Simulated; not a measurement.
# Energy cuts through the bands of monolayer Al₂Se₃

A single sheet of Al₂Se₃, cut from the crystal (space group R3), with relaxed atoms (a = 6.660 Å in the plane). On the left, the states along lines of the zone; on the right, cuts at fixed wave vector, each scaled to its own maximum. Computed with r²SCAN (a plane-wave cutoff of 500 eV and 6 × 6 × 1 k-points). Zero is the highest filled state on the path.

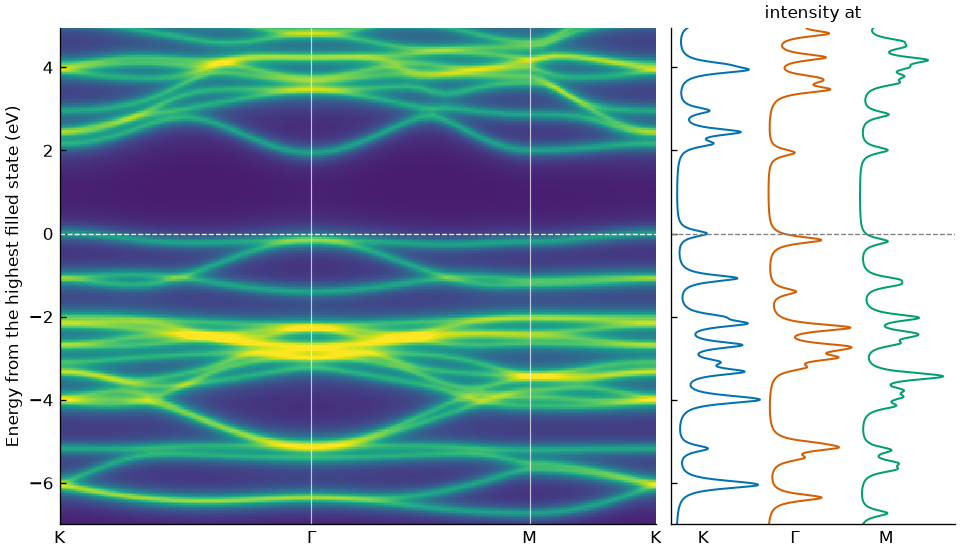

The highest filled state on the path lies at K, the lowest empty one at Γ: an indirect gap of 1.95 eV, with 2.10 eV for the smallest vertical step, at Γ. The layer is polar: the vacuum levels on its two sides differ by 0.6 eV, and that field shifts the states of one face against those of the other. The curve at K has its uppermost filled peaks at 0.00, −1.08, −2.16 and −2.68 eV.

For this picture levels are drawn 200 meV wide (full width at half height), and joined by number between the computed points, so a crossing can look like a narrow gap; bright means much weight. The map holds no matrix elements and no lifetime beyond the drawn width, so a measured spectrum would differ in brightness. Photoemission itself sees only the part below zero. Whether Al₂Se₃ takes this crystal structure at room conditions isn't tested here. Gaps from this functional are too small as a rule. Spin–orbit coupling is left out; a second run with it leaves the gap on the mesh as it is.

Cost of the run (SCF, states at listed k-points, fields at the nuclei and DOS, r2SCAN, Al2Se3, 10 atoms, k-mesh 6×6×1, cutoff 500 eV): 68 s of wall time on 4 threads of AMD EPYC 9R14 (Zen 4), shared host.
